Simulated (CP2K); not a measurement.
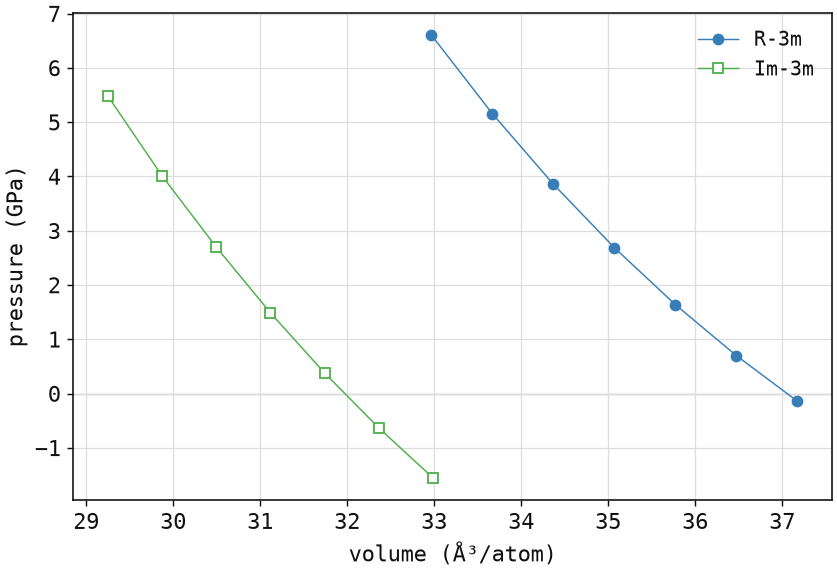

Pressure against volume, with one curve for each structure, for Bi.

Settings that differ: R-3m: k mesh 7×7×7; Im-3m: k mesh 9×9×9.

The fitted equilibrium volumes, smallest first, are Im-3m 31.969, R-3m 37.050 Å³/atom. The fitted bulk moduli, smallest first, are R-3m 43.1, Im-3m 52.6 GPa. For R-3m, the pressure falls from 6.61 GPa at volume 32.97 Å³/atom to −0.14 GPa at 37.17 Å³/atom, and changes sign near 37.06 Å³/atom. For Im-3m, the pressure falls from 5.48 GPa at volume 29.25 Å³/atom to −1.55 GPa at 32.98 Å³/atom, and changes sign near 31.97 Å³/atom.

Calculation (CP2K 2026.2): DFT in Gaussian orbitals with a plane-wave density, no spin polarisation; energies at scaled volumes of the given cell, shape and fractions fixed, counted from the fit's minimum, third-order Birch-Murnaghan fit. Level: PBE.

```
       setting                        value
   occupations                  Fermi–Dirac
smearing width                      0.05 eV
    potentials  GTH PBE with UZH TZVP basis
density cutoff                      6123 eV
```

Keep in mind: the fit and the printed pressures don't fully agree, or the minimum lies near the end of the range (R-3m); spin-orbit coupling left out, heavy elements; shape and atomic fractions are frozen while scaling, which makes layered, chain and framework solids too stiff.

Time and hardware: of two timed runs behind this (PBE equation of state), the shorter needed 2.7 min of wall time and the longer 3.8 min, on one thread of Intel Xeon Platinum 8488C (Sapphire Rapids). The hosts were shared with other jobs.
